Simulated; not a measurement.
**NH− (doublet): inputs that go wrong at distance N1–H2 = 1.247 Å**

2 inputs are run for NH− (doublet) as typed; the log has to tell whether the result can be used and what must change.

Method: the settings change from run to run; program: unnamed code, Gaussian basis.

24 further runs of the same task are left out: 18 that didn't finish, 6 set aside as unsound or not needed.

## Step 1: The geometry

The geometry derives from a PBE0/def2-TZVPD stationary point (not a proven minimum). One bond is set to the value named and the two fragments are kept rigid.

2 atoms, charge -1, spin multiplicity 2.

Atoms are counted from 1 here; the program's logs count them from 0.

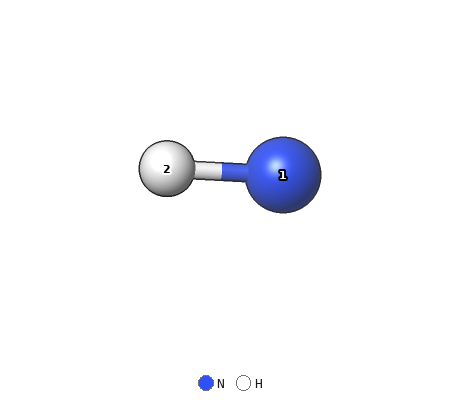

The geometry (nitrogen blue, hydrogen white); atoms are numbered from 1 in the order of the file.

## Step 2: Attempt 1

Contents of in.yaml:

```yaml
crystal:
  periodic: [false, false, false]
  atoms:
    - {symbol: N, position_ang: [0.000000, 0.000000, 0.000000]}
    - {symbol: H, position_ang: [0.000000, 0.000000, 1.247000]}
basis:
  gaussian: {orbitals: def2-TZVP}
total_charge: -1
magnetization: {spin_polarized: true, initial_magnetization: 2}
correlation: {method: ccsdt, electrons: all}
scf: {lower_state_search: off}
```

On the command line:

```sh
> dft run in.yaml --threads 1 --pin off --events-out ev --progress --plain --max-ram 2393MiB
```

Standard output:

```text
Error: a molecule whose nuclei and cores have a total charge of 8 cannot have a net charge of -1 together with 2 unpaired electrons
```

It took 0.03 s on 1 thread of Arm Neoverse V1, shared host.

Diagnosis: The run was refused. The number of unpaired electrons doesn't fit the electron count. Fix: make charge and initial_magnetization agree.

## Step 3: Attempt 2

Contents of in.yaml:

```yaml
crystal:
  periodic: [false, false, false]
  atoms:
    - {symbol: N, position_ang: [0.000000, 0.000000, 0.000000]}
    - {symbol: H, position_ang: [0.000000, 0.000000, 1.247000]}
basis:
  gaussian: {orbitals: def2-TZVPP}
total_charge: -1
magnetization: {spin_polarized: false, initial_magnetization: 1}
correlation: {method: ccsdtq, electrons: all}
output: {forces: true}
```

Launched as before.

Standard output:

```text
Functional definition: HF
  name "HF"
  cite "Fock, Z. Phys. 61, 126 (1930) doi:10.1007/BF01340294"
  parent pbe
  exchange = exact_x
  correlation = 0
513 factors; integrals over basis functions are off by at most 1.7e-7 eV
mean field evaluation 1: about -1492.2478 eV, gradient 2.0e1 eV
mean field evaluation 2: about -1492.2618 eV, gradient 2.0e1 eV
mean field evaluation 4: about -1493.6063 eV, gradient 1.7e0 eV
mean field evaluation 8: about -1493.6211 eV, gradient 1.1e-1 eV
mean field evaluation 16: about -1493.1430 eV, gradient 1.5e1 eV
mean field evaluation 32: about -1493.6208 eV, gradient 3.7e-1 eV
mean field evaluation 64: about -1493.6232 eV, gradient 5.7e-1 eV
mean field -1493.62119657 eV, -54.8895665611 hartree, gradient 1.2e-6 eV, S^2 0.750000; 2 other end points of the search recorded, 0 dependent functions left out
mean field evaluation 96: about -1492.4574 eV, gradient 1.5e1 eV
mean field evaluation 128: about -1491.4281 eV, gradient 2.9e0 eV
reference -1493.62119657 eV, -54.8895665611 hartree; 5, 4 occupied and 40, 41 virtual orbitals, 513 factors
```

It took 99 s on 1 thread of Arm Neoverse V1, shared host.

Diagnosis: The run was cut at its time limit. The job is too large for the time given. Cure: a smaller basis or space, or a lower level; a longer limit helps only where the log shows it near its end.

## Step 4: How the runs ended

| attempt | level | ended | cause | time |
| --- | --- | --- | --- | --- |
| 1 | CCSDT on UHF/def2-TZVP | refused | the number of unpaired electrons doesn't fit the electron count | 0.03 s |
| 2 | CCSDTQ on ROHF/def2-TZVPP | cut at its time limit | the job is too large for the time given | 99 s |

1 refused, 1 cut at its time limit.
